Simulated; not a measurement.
## Ni$_{2}$Ge: geometry relaxation (part 1 of 2)

System: Ni$_{2}$Ge (P6₃/mmc, 12 atoms in the cell).
Method: DFT r2SCAN, scalar-relativistic, plane waves, PAW, no spin polarisation.

The structure derives from a Materials Project entry. It belongs to a series of runs on one base structure; here: 0 of 4 Ge sites taken by Si, cell and atoms relaxed.

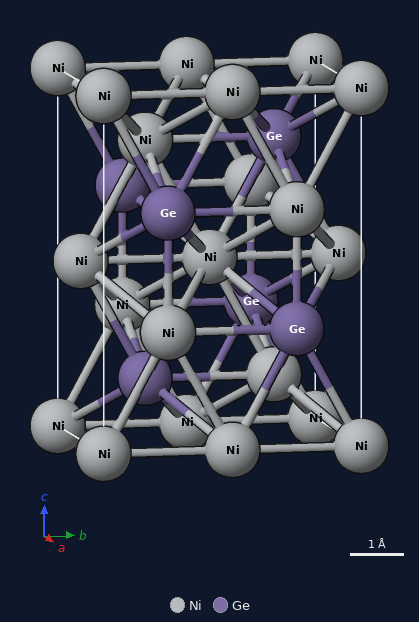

Fig. 1: The structure as given in the input (ball-and-stick view of the cell of the calculation, seen slightly off an axis). An atom can appear more than once, as a periodic image. Near neighbours in the periodic cell (some may lie outside the picture): Ni has 5 Ge at 2.30 to 2.52 Å and 6 Ni at 2.62 Å; Ni has 6 Ge at 2.62 Å and 8 Ni at 2.52 to 2.62 Å; Ge has 11 Ni at 2.30 to 2.62 Å.

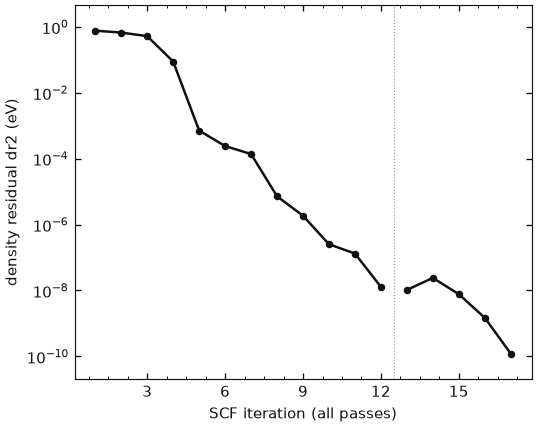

Fig. 2: Convergence of the self-consistent field: density residual dr2 against the SCF iteration. The dotted lines part the SCF passes of the relaxation: geometry steps, rejected trials and re-solves on a re-selected basis. The passes take 12 and 5 iterations.

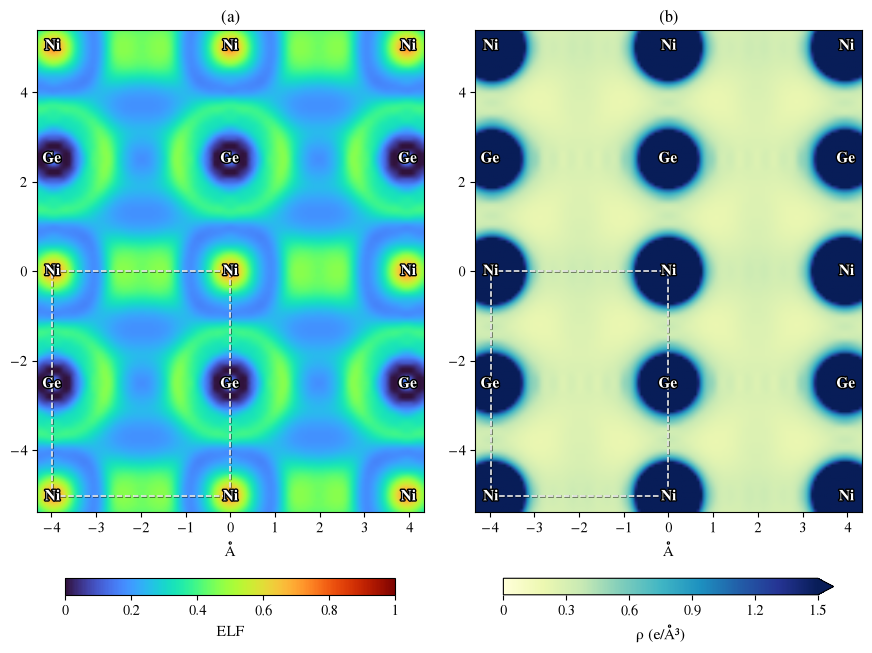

Fig. 3: (a) ELF; (b) valence electron density on the (001) plane of the calculation cell. The section cuts through Ni and Ge sites. Ni–Ge (2.52 Å): the density is about 0.37 e/Å³ at the midpoint, with its minimum of 0.32 e/Å³ about 1.4 Å from Ni; the ELF is about 0.35 at the midpoint (metallic bonding. Away from the nuclei the density in this plane falls to 0.2 e/Å³ at its lowest. The strong features right at Ni lie inside the PAW spheres (semicore, d or f shells) and say nothing about bonding. In a PAW calculation such maps are meaningful between the atoms, not at the nuclei.

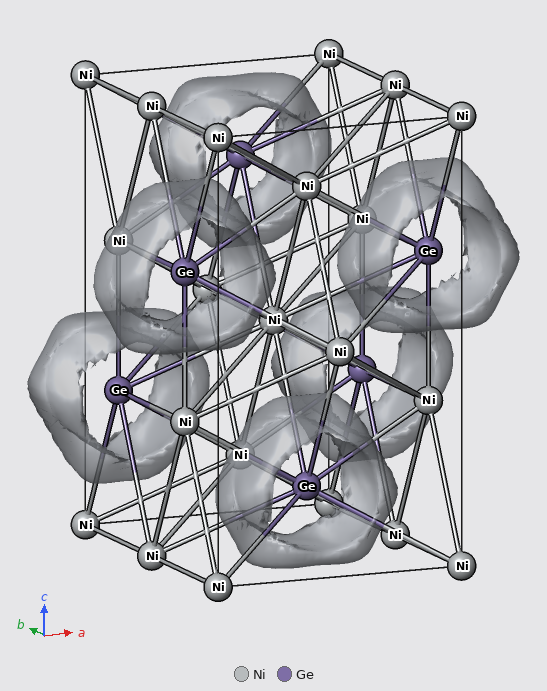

Fig. 4: Isosurface of the ELF at 0.4 (grey), seen slightly off an axis. Only the valence region is drawn (cores and ρ < 0.01 e/Å³ removed). Sticks mark near contacts. The outline is the calculation cell. Ni–Ni (2.52 Å): the ELF is about 0.20 at the midpoint; no localised pair between them.

The input that produced these results follows, with the program's output.

The input
```yaml
crystal:
  lattice:
    - [-1.9890702629, 3.4451707552, 0.0]
    - [0.0, 0.0, 5.0373755532]
    - [5.9672107888, 3.4451707552, 0.0]
  atoms:
    - { symbol: Ni, position: [0.0, 0.25, 0.3333333333] }
    - { symbol: Ni, position: [0.5, 0.25, 0.8333333333] }
    - { symbol: Ni, position: [0.5, 0.75, 0.1666666667] }
    - { symbol: Ni, position: [1.0, 0.75, 0.6666666667] }
    - { symbol: Ni, position: [0.0, 0.0, 0.0] }
    - { symbol: Ni, position: [0.5, 0.0, 0.5] }
    - { symbol: Ni, position: [0.0, 0.5, 0.0] }
    - { symbol: Ni, position: [0.5, 0.5, 0.5] }
    - { symbol: Ge, position: [0.0, 0.75, 0.3333333333] }
    - { symbol: Ge, position: [0.5, 0.75, 0.8333333333] }
    - { symbol: Ge, position: [0.5, 0.25, 0.1666666667] }
    - { symbol: Ge, position: [1.0, 0.25, 0.6666666667] }
basis:
  ecutwfc: 500
kpoints:
  mp_grid: { grid: [10, 8, 6] }
hamiltonian:
  xc: r2scan
scf:
  occupations: { method: gaussian, width: 0.1 }
output:
  forces: true
  stress: true
  eigenvalues: true
  write_density: true
  write_potential: true
  elf: true
  volumetric_format: npy
relax:
  adjacent_minimum: "off"
  f_tol: 0.015
  max_steps: 60
  cell: { stress_tol: 0.15 }
```

Command:
```bash
dft run input.yaml --threads 2 --pin off --max-ram 5120MiB --backend cpu --events-out ev --progress --plain --runs-dir out
```

Output
```
Engine: dft, x86_64-unknown-linux-gnu
Pseudopotentials: kind: paw
Pseudopotential: Ni, paw, valence charge 18, recommended cutoff 500 eV (meta_gga), Ni.paw
Pseudopotential: Ge, paw, valence charge 14, recommended cutoff 500 eV (meta_gga), Ge.paw
Functional definition: r2SCAN
  parameter k0 = 0.174
  parameter k1 = 0.065
  parameter a1 = 4.9479
  exchange = r2scan_x(k0 = k0, k1 = k1, a1 = a1)
  correlation = r2scan_c
Crystal: 12 atoms, lattice volume = 138.078 Å³
Basis set: ecut = 500 eV, 3505 PW (Γ), exchange–correlation on 120×160×216 points (64 copies of the dense FFT grid, shifted against one another)
Bands: 120, of which v1, the nominal top of the filled ones, is band 100 counted from 1 (99 counted from 0)
Symmetry: 16 space group operations
Space group: P63/mmc (ITA 194), of the structure as read, at distance tolerance 5.2e-5 Å
k-points: 120 of 480
Non-local potential: Ni, projectors of the file, l = 0: 3, l = 1: 2, l = 2: 3, l = 3: 1
Non-local potential: Ge, projectors of the file, l = 0: 2, l = 1: 2, l = 2: 3, l = 3: 1
PAW form: soft (Blöchl's): semilocal exchange-correlation on the pseudo side does not see the compensation charge
PAW frozen core: Ni, regenerated for the run's functional (the file was generated under x = pbe(κ = 0.804, μ = 0.2195149727645171), c = pbe(β = 0.06672455060314922))
PAW frozen core: Ge, regenerated for the run's functional (the file was generated under x = pbe(κ = 0.804, μ = 0.2195149727645171), c = pbe(β = 0.06672455060314922))
PAW one-centre angular grid: Ni, 590 points (default); XC on 160 Gauss nodes
PAW one-centre angular grid: Ge, 590 points (default); XC on 160 Gauss nodes
Initial density: superposition of atomic densities (neutral atoms: chi_scale 0, normalization atom), corrected by the library's trained network
Initial wavefunctions: pseudopotential atomic-orbital guess
Functional: x = r2scan, c = r2scan; τ floored in thin density (d = 2e-4 eV/Å³)
SCF iter   1: F=—  HF=-63976.214106 eV  |F-HF|=—  |Δ(HF+E_count)|=         —  Δρ=2.84e-2  dr2=7.62e-1  dr2_τ=3.74e-1  ethr=1.77e-3  ⟨swp⟩=4.9  Hψ=46365  notcnv=0  defer=776
preconditioner: auto → Kerker (q_TF=auto, 2.902 Å⁻¹)  [metal: Δε(μ)=0.009 eV  Ē_g=15.046 eV  σ=0.100 eV  W_gap=0.05  n_scr=52 (ndim 8)  ℏωp=36.9 eV  f_vac=0.000  D(μ)=6.33/eV (n_scr^D=52)]
SCF iter   2: F=—  HF=-63976.777210 eV  |F-HF|=—  |Δ(HF+E_count)|=   5.63e-1  Δρ=2.61e-2  dr2=6.71e-1  dr2_τ=7.46e-3  ethr=3.81e-4  ⟨swp⟩=2.8  Hψ=28789  notcnv=0  defer=1513
SCF iter   3: F=—  HF=-63976.752029 eV  |F-HF|=—  |Δ(HF+E_count)|=   2.52e-2  Δρ=2.24e-2  dr2=5.21e-1  dr2_τ=2.51e-3  ethr=3.36e-4  ⟨swp⟩=2.1  Hψ=17922  notcnv=0  defer=1513
SCF iter   4: F=—  HF=-63976.721543 eV  |F-HF|=—  |Δ(HF+E_count)|=   3.05e-2  Δρ=9.35e-3  dr2=8.82e-2  dr2_τ=6.62e-4  ethr=2.60e-4  ⟨swp⟩=2.0  Hψ=16837  notcnv=0  defer=1520
SCF iter   5: F=—  HF=-63976.711618 eV  |F-HF|=—  |Δ(HF+E_count)|=   9.92e-3  Δρ=1.44e-3  dr2=7.10e-4  dr2_τ=9.77e-5  ethr=4.41e-5  ⟨swp⟩=1.9  Hψ=16731  notcnv=0  defer=1520
SCF iter   6: F=—  HF=-63976.712609 eV  |F-HF|=—  |Δ(HF+E_count)|=   9.91e-4  Δρ=7.84e-4  dr2=2.41e-4  dr2_τ=1.07e-5  ethr=3.55e-7  ⟨swp⟩=2.0  Hψ=25005  notcnv=0  defer=1520
SCF iter   7: F=—  HF=-63976.713143 eV  |F-HF|=—  |Δ(HF+E_count)|=   5.34e-4  Δρ=4.13e-4  dr2=1.38e-4  dr2_τ=1.90e-6  ethr=1.21e-7  ⟨swp⟩=2.0  Hψ=24922  notcnv=0  defer=1520
SCF iter   8: F=—  HF=-63976.713139 eV  |F-HF|=—  |Δ(HF+E_count)|=   4.65e-6  Δρ=7.45e-5  dr2=7.21e-6  dr2_τ=1.48e-7  ethr=6.88e-8  ⟨swp⟩=2.1  Hψ=15967  notcnv=0  defer=1520
SCF iter   9: F=—  HF=-63976.713096 eV  |F-HF|=—  |Δ(HF+E_count)|=   4.29e-5  Δρ=3.81e-5  dr2=1.85e-6  dr2_τ=1.65e-8  ethr=3.61e-9  ⟨swp⟩=1.7  Hψ=17831  notcnv=0  defer=1520
SCF iter  10: F=—  HF=-63976.713096 eV  |F-HF|=—  |Δ(HF+E_count)|=   8.47e-8  Δρ=1.54e-5  dr2=2.53e-7  dr2_τ=1.02e-9  ethr=9.23e-10  ⟨swp⟩=2.2  Hψ=22082  notcnv=0  defer=1520
SCF iter  11: F=—  HF=-63976.713096 eV  |F-HF|=—  |Δ(HF+E_count)|=   6.98e-9  Δρ=1.16e-5  dr2=1.32e-7  dr2_τ=4.92e-10  ethr=5.00e-11  ⟨swp⟩=13.1  Hψ=101253  notcnv=0
SCF iter  12: F=-63976.713096 eV  HF=-63976.713096 eV  |F-HF|=9.85e-9  |Δ(HF+E_count)|=   1.13e-8  Δρ=3.57e-6  dr2=1.28e-8  dr2_τ=4.65e-11  ethr=5.00e-11  ⟨swp⟩=7.0  Hψ=85755  notcnv=0
SCF 1 converged in 12 iterations: F = -63976.713096 eV  dr2 = 1.28e-8
  greatest PAW one-centre occupation: 1.002 electrons in one spin orbital (limit 2), on the Ni atom at site 5 (counted from 0), in its partial waves of l = 1
relax step   1: F+E_penalty+E_count = -63976.71309556 eV  Δ(F+E_penalty+E_count) = +0.000e0 eV  max|allowed force component| = 2.265e-4 eV/Å  Δτ_max = 0.0000 Å  P = -0.016 GPa  Ω = 138.078 Å³  (12 SCF iters, dr2 threshold 1.00e-7 eV, accepted)
Initial density: handed on by an earlier stage of this run
Initial wavefunctions: pseudopotential atomic-orbital guess (no wavefunctions were taken with the density)
iter 1 solved again at ethr=6.60e-8 eV; its pass at ethr=3.10e-3 eV (dr2=1.32e-4 eV) is discarded
SCF iter   1: F=—  HF=-63976.713145 eV  |F-HF|=—  |Δ(HF+E_count)|=         —  Δρ=3.24e-6  dr2=1.04e-8  dr2_τ=5.97e-11  ethr=6.60e-8  ⟨swp⟩=4.0  Hψ=89354  notcnv=0
eigensolver tolerance schedule: the retry pair's looser diagonalisation over-reported the residual by 12741.12 of it (diagonalisation noise at 0.37 of the residual, at the tolerance the schedule requests for it); recorded, not acted on — ethr = c·dr2/N_el stays at c = 1.0e-1
preconditioner: auto → Kerker (q_TF=auto, 2.902 Å⁻¹)  [metal: Δε(μ)=0.002 eV  Ē_g=14.985 eV  σ=0.100 eV  W_gap=0.01  n_scr=52 (ndim 8)  ℏωp=36.9 eV  f_vac=0.000  D(μ)=6.45/eV (n_scr^D=52)]
SCF iter   2: F=—  HF=-63976.713096 eV  |F-HF|=—  |Δ(HF+E_count)|=   4.92e-5  Δρ=4.80e-6  dr2=2.41e-8  dr2_τ=1.23e-10  ethr=5.18e-12  ⟨swp⟩=3.1  Hψ=36867  notcnv=0
SCF iter   3: F=—  HF=-63976.713096 eV  |F-HF|=—  |Δ(HF+E_count)|=   1.35e-9  Δρ=2.71e-6  dr2=7.71e-9  dr2_τ=3.49e-11  ethr=5.18e-12  ⟨swp⟩=2.0  Hψ=18388  notcnv=0
SCF iter   4: F=—  HF=-63976.713096 eV  |F-HF|=—  |Δ(HF+E_count)|=  2.69e-10  Δρ=1.14e-6  dr2=1.48e-9  dr2_τ=8.80e-12  ethr=3.86e-12  ⟨swp⟩=1.0  Hψ=14400  notcnv=0
SCF iter   5: F=-63976.713096 eV  HF=-63976.713096 eV  |F-HF|=5.82e-11  |Δ(HF+E_count)|=  2.91e-11  Δρ=3.89e-7  dr2=1.21e-10  dr2_τ=1.34e-12  ethr=1.00e-12  ⟨swp⟩=6.3  Hψ=76714  notcnv=0
SCF 2 converged in 5 iterations: F = -63976.713096 eV  dr2 = 1.21e-10
relax step   2: F+E_penalty+E_count = -63976.71309557 eV  Δ(F+E_penalty+E_count) = -9.553e-9 eV  max|allowed force component| = 2.266e-4 eV/Å  Δτ_max = 0.0000 Å  P = -0.016 GPa  Ω = 138.078 Å³  stress off target by 7.14e-2 GPa  SCF on the basis re-selected at this cell (its energy is not comparable with the rows above)  (5 SCF iters)
basis re-selected at this cell: Δ(F+E_penalty+E_count) = -9.553e-9 eV, ΔP = +0.000 GPa vs the last step (what re-selecting the basis moved, of the pressure what is left beyond the Pulay correction that the steps carried, after the strain that the cell walked since its last selection, with what the two solves' SCF thresholds leave and, on support functions, any second-order correction that the steps lacked; it is no measure of the basis error at this ecutwfc). This SCF's stress stands 7.14e-2 GPa from its target on what of the cell is left free (relax.cell.stress_tol is 1.50e-1 GPa) and its largest allowed force component is 2.27e-4 eV/Å (relax.f_tol is 1.50e-2 eV/Å): within both
SCF converged after 5 iterations
Free energy (F): -63976.713096 eV
Harris-Foulkes:  -63976.713096 eV  (|F-HF|=5.82e-11)
Internal energy: -63976.680832 eV  (E = F + TS)
E sigma→0 (E₀):  -63976.696964 eV
Entropy (-TS):   -0.032264 eV (-2.689 meV/atom)
Fermi energy:    18.027283 eV
--- Per-component energies (eV) ---
  E_band       = -2603.557757
  E_kinetic    = 2734.373284
  E_local      = -35692.535395  (includes V_loc(G=0)·N_el)
  E_nonlocal   = 6851.448653
  E_hartree    = 15253.958080
  E_xc         = -911.523366
  E_vxc        = -1215.685172  (∫ρ·V_xc dr)
  E_paw        = -21337.465515  (= ΣΔE_a)
  E_vpaw       = -5874.455663  (= ΣTr[D̂ρ^β])
  E_aug_tail   = 0.001911  (compensation charges beyond the density's cutoff)
  E_vtau       = 85.380921  (kinetic-family band-sum trace: ∫τ·v_τ [+ j·A + Jᵃ·Aᵃ] dr)
  E_ewald      = -30868.194872
  E_core_change = -6.743612  (= ΣΔE_core)
  E_smearing   = -0.032264  (= −TS)
  E_closure    = 0.000000  (closes the sum)
  Σ components = -63976.713096   (vs F -63976.713096, Δ=0.00e0)
```

Timing: the r2SCAN cell relaxation behind this (12 atoms in its input) needed 4.9 min on 2 threads of Intel Xeon Platinum 8259CL (Skylake/Cascade Lake), with a peak memory of 2 GiB. The host was shared, so the time is rough. The program was a development build.
